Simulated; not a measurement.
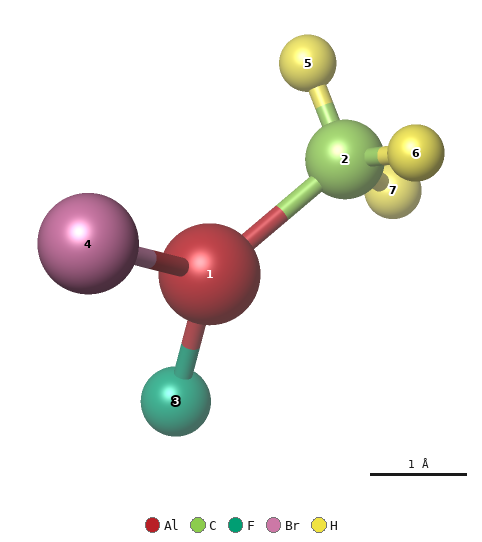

*The input geometry (ball-and-stick view, seen at a tilt; atoms are numbered from 1 in the order of the input). Sticks mark near contacts.*

Bond lengths as drawn: Al–Br 2.25 Å, Al–C 1.93 Å, Al–F 1.64 Å and C–H 1.09 Å.

Single-point calculation, with input and output: CH₃AlBrF

System: CH₃AlBrF.
Method: RKS BHLYP-D4/def2-TZVPP.

The geometry comes from this level: PBE0-D4/def2-TZVP.

## Input
```yaml
crystal:
  periodic: [false, false, false]
  atoms:
    - {symbol: Al, position_ang: [-0.561009, 0.567407, 0.351487]}
    - {symbol: C, position_ang: [0.317490, -1.126545, 0.625362]}
    - {symbol: F, position_ang: [-1.927108, 0.691382, -0.556484]}
    - {symbol: Br, position_ang: [0.203938, 2.484262, 1.240479]}
    - {symbol: H, position_ang: [1.346356, -1.087994, 0.256918]}
    - {symbol: H, position_ang: [0.370236, -1.362183, 1.691894]}
    - {symbol: H, position_ang: [-0.203978, -1.938660, 0.115411]}
basis:
  gaussian: {orbitals: def2-TZVPP}
hamiltonian: {xc: {name: BHLYP}, dispersion: d4}
```

Launched with:
```bash
dft run in.yaml --threads 4 --pin off --events-out ev --progress --plain --max-ram 9574MiB
```

## Output
```
Functional definition: BHLYP
  name "BHLYP"
  cite "Becke, J. Chem. Phys. 98, 1372 (1993) doi:10.1063/1.464304"
  cite "Becke, Phys. Rev. A 38, 3098 (1988) doi:10.1103/PhysRevA.38.3098"
  cite "Lee, Yang & Parr, Phys. Rev. B 37, 785 (1988) doi:10.1103/PhysRevB.37.785"
  parameter a = 0.5
  exchange = (1 - a)*b88_x + a*exact_x
  correlation = lyp_c
1333 factors; their error is unknown
mean field evaluation 1: about -80444.2266 eV, gradient 5.4e1 eV
mean field evaluation 2: about -80444.1487 eV, gradient 5.6e1 eV
mean field evaluation 4: about -80449.6438 eV, gradient 1.9e0 eV
mean field evaluation 8: about -80449.6501 eV, gradient 1.1e-1 eV
mean field evaluation 16: about -80450.5838 eV, gradient 1.8e-4 eV
mean field -80450.58379670 eV, -2956.5044231643 hartree, gradient 4.9e-5 eV, S^2 0.000000; 0 other end points of the search recorded, 0 dependent functions left out
reference -80450.58396623 eV, -2956.5044293944 hartree; 33, 33 occupied and 161, 161 virtual orbitals, 1333 factors
Total energy: -80450.76653112 eV, -2956.5111385305 hartree
```

## Summary

- outcome: converged
- total energy: −80450.7665 eV
- mean-field energy: −80450.5840 eV
- dispersion energy: −0.1826 eV
- SCF solution under orbital rotations: stable
- hardware: 4 threads of Arm Neoverse V2, 23 GiB of memory available, shared host
- wall time: 1.9 s (CPU time 7 s)
- peak memory: 0.46 GiB
